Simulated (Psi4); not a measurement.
# C2H3N (acetonitrile) at wB97X-V/def2-TZVP

Aim: the vertical ionisation energy of C2H3N (acetonitrile) at wB97X-V/def2-TZVP, from 2 runs. 

Program for the calculation: Psi4 1.11.

2 further runs of the same task are left out: 2 set aside as unsound or not needed.

**What was measured.**

From NIST CCCBDB, for the gas: dipole moment 3.92 D.

The results are compared with them further down.

**1. The system as given**

C2H3N: 6 atoms, total charge 0, spin state singlet. SMILES: `CC#N`. The coordinates come from a PBE0-D4/def2-TZVP relaxation.

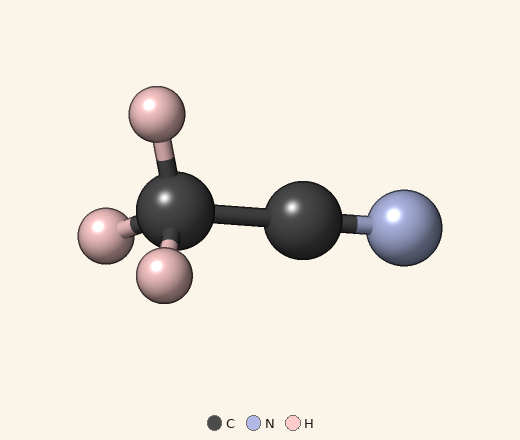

The structure, seen from a chosen angle (carbon dark grey, nitrogen light blue, hydrogen pink).

**2. The energy at wB97X-V/def2-TZVP**

calc.py reads:

```python
import psi4

psi4.set_memory(2200000000)
psi4.set_num_threads(1)
psi4.set_output_file('run.log', False)

mol = psi4.geometry("""
C     -0.280940     0.335300    -0.214270
C      0.554920    -0.662210     0.423280
N      1.217610    -1.453160     0.928690
H      0.116120     0.582760    -1.199830
H     -1.297020    -0.044950    -0.329220
H     -0.310690     1.242250     0.391350
symmetry c1
""")

psi4.set_options({
    'basis': 'def2-TZVP',
    'puream': True,
    'e_convergence': 1e-09,
    'd_convergence': 1e-08,
    'scf_type': 'pk',
    'dft_radial_points': 99,
    'dft_spherical_points': 590,
})

e, wfn = psi4.energy("wb97x-v", molecule=mol, return_wfn=True)
print(f'wb97x-v energy: {e:.10f} Eh')
```

Started as:

```
$ python calc.py
```

run.log:

```text
[...]
  Running in c1 symmetry.
[...]
  Nuclear repulsion =   58.755196754850189
[...]
  Multiplicity = 1
[...]
  Nalpha       = 11
  Nbeta        = 11
[...]
    Number of basis functions: 111
[...]
   @RKS iter   1:  -132.61053495797648   -7.28833e-01   5.20676e-03 ADIIS/DIIS
[...]
   @RKS iter  10:  -132.76179864781653   -1.30171e-11   4.89371e-09 DIIS
[...]
    Orbital Energies [Eh]
    ---------------------
    Doubly Occupied:
       1A    -14.405939     2A    -10.322407     3A    -10.309298
       4A     -1.041304     5A     -0.912640     6A     -0.632791
       7A     -0.581070     8A     -0.581069     9A     -0.477045
      10A     -0.438913    11A     -0.438912
[...]
  @RKS Final Energy:  -132.76179864781653
   => Energetics <=
    Nuclear Repulsion Energy =             58.7551967548501892
    One-Electron Energy =                -294.1061896892483105
    Two-Electron Energy =                 115.5034410139382715
    DFT Exchange-Correlation Energy =     -13.0035940203489808
    Empirical Dispersion Energy =           0.0000000000000000
    VV10 Nonlocal Energy =                  0.0893472929922751
    Total Energy =                       -132.7617986478165335
[...]
 Multipole Moments:
 ------------------------------------------------------------------------------------
     Multipole            Electronic (a.u.)      Nuclear  (a.u.)        Total (a.u.)
 ------------------------------------------------------------------------------------
 L = 1.  Multiply by 2.5417464519 to convert [e a0] to [Debye]
 Dipole X            :          1.7800405           -2.6916652           -0.9116247
 Dipole Y            :         -2.1242648            3.2122445            1.0879797
 Dipole Z            :          1.3577375           -2.0530444           -0.6953069
 Magnitude           :                                                    1.5805730
[...]
```

On the terminal:

```text
wb97x-v energy: -132.7617986478 Eh
```

Run time: 1.8 min. Hardware: 1 thread of Intel Xeon Platinum 8259CL at 2.50GHz (Skylake/Cascade Lake), shared host; peak memory 0.98 GiB.

**3. The doublet cation**

calc.dat reads:

```
memory 2200 MB

molecule {
  1 2
  C     -0.280940     0.335300    -0.214270
  C      0.554920    -0.662210     0.423280
  N      1.217610    -1.453160     0.928690
  H      0.116120     0.582760    -1.199830
  H     -1.297020    -0.044950    -0.329220
  H     -0.310690     1.242250     0.391350
  symmetry c1
}

set basis def2-TZVP
set reference uks
set puream true
set e_convergence 1e-09
set d_convergence 1e-08
set scf_type pk
set dft_radial_points 99
set dft_spherical_points 590
set maxiter 100

result, w = energy('wb97x-v', return_wfn=True)
print_variables()
```

Started as:

```
$ psi4 calc.dat calc.out -n 1
```

calc.out:

```text
[...]
  Running in c1 symmetry.
[...]
  Nuclear repulsion =   58.755196754850189
[...]
  Multiplicity = 2
[...]
  Nalpha       = 11
  Nbeta        = 10
[...]
    Number of basis functions: 111
[...]
   @UKS iter   1:  -132.23901246247900   -3.57310e-01   3.28560e-03 DIIS/ADIIS
[...]
   @UKS iter  40:  -132.31033975302446    6.45343e-10   1.63340e-09 DIIS
[...]
   @S^2 Observed:                7.537553384E-01
[...]
    Orbital Energies [Eh]
    ---------------------
    Alpha Occupied:
       1A    -14.787463     2A    -10.687488     3A    -10.582483
       4A     -1.430830     5A     -1.191636     6A     -0.914667
       7A     -0.876892     8A     -0.853986     9A     -0.814366
      10A     -0.786886    11A     -0.760984
    Alpha Virtual:
      12A     -0.203889    13A     -0.179885    14A     -0.104047
      15A     -0.016388    16A     -0.015290    17A     -0.011030
      18A     -0.004683    19A      0.063619    20A      0.069039
      21A      0.116865    22A      0.122465    23A      0.130295
      24A      0.205715    25A      0.267695    26A      0.302380
[...]
  @UKS Final Energy:  -132.31033975302446
   => Energetics <=
    Nuclear Repulsion Energy =             58.7551967548501892
    One-Electron Energy =                -287.1500166702047636
    Two-Electron Energy =                 108.8344769168252100
    DFT Exchange-Correlation Energy =     -12.8365037720141775
    Empirical Dispersion Energy =           0.0000000000000000
    VV10 Nonlocal Energy =                  0.0865070175190798
    Total Energy =                       -132.3103397530244649
[...]
 Multipole Moments:
 ------------------------------------------------------------------------------------
     Multipole            Electronic (a.u.)      Nuclear  (a.u.)        Total (a.u.)
 ------------------------------------------------------------------------------------
 L = 1.  Multiply by 2.5417464519 to convert [e a0] to [Debye]
 Dipole X            :          1.9367079           -2.6916652           -0.7549573
 Dipole Y            :         -2.3502947            3.2122445            0.8619498
 Dipole Z            :          1.4490453           -2.0530444           -0.6039990
 Magnitude           :                                                    1.2952732
[...]
```

Run time: 7 min. Hardware: 1 thread of Intel Xeon Platinum 8259CL at 2.50GHz (Skylake/Cascade Lake), shared host; peak memory 0.99 GiB.

**4. Outcome**

At wB97X-V/def2-TZVP:

| quantity | value |
| --- | --- |
| singlet C2H3N: total energy | -132.76180 Eh |
| singlet C2H3N: dipole moment | 4.02 D |
| singlet C2H3N: HOMO energy | -11.94 eV |
| singlet C2H3N: LUMO energy | 2.70 eV |
| singlet C2H3N: HOMO–LUMO gap | 14.64 eV |
| doublet cation: total energy | -132.31034 Eh |
| doublet cation: HOMO energy (highest over α and β) | -20.42 eV |
| doublet cation: LUMO energy (lowest over α and β) | -12.65 eV |
| doublet cation: ⟨S²⟩ | 0.754 |
| vertical ionisation energy (to the doublet cation) | 12.285 eV |

What this shows: Removing an electron at fixed nuclei costs 12.28 eV (283 kcal/mol). −ε(HOMO) before ionisation, 11.94 eV, is 0.34 eV below this ionisation energy. At wB97X-V/def2-TZVP: Experiment gives 3.92 D for the dipole moment (NIST CCCBDB), so the computed value is 0.10 D (2.5 %) too high.
